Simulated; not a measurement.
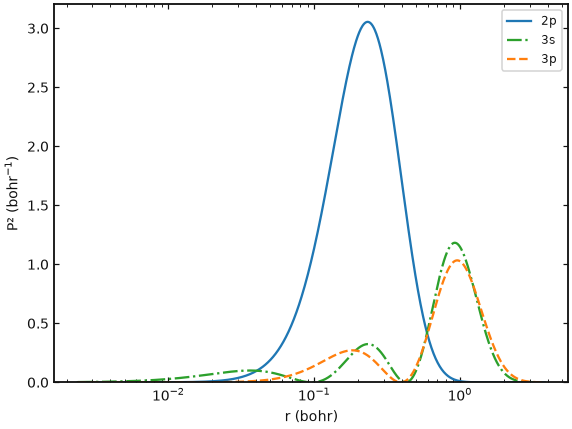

The scandium ion Sc³⁺; electrons: [Ar]. Method: scalar-relativistic Kohn-Sham, PBEsol, spin-unpolarised, spherical densities, finite nucleus; computed with the in-house radial solver.

The plot shows the radial probability densities P² of 3p, 3s and 2p.

What does the plot show?

2p: outer maximum at 0.232 bohr, ⟨r⟩ = 0.308 bohr, 0 nodes, eigenvalue −421.1 eV; 3s: outer maximum at 0.921 bohr, ⟨r⟩ = 1.06 bohr, 2 nodes, eigenvalue −86.3 eV; 3p: outer maximum at 0.957 bohr, ⟨r⟩ = 1.13 bohr, 1 node, eigenvalue −64.5 eV.

Timing: the run behind this took 0.07 s on one thread (processor not recorded).
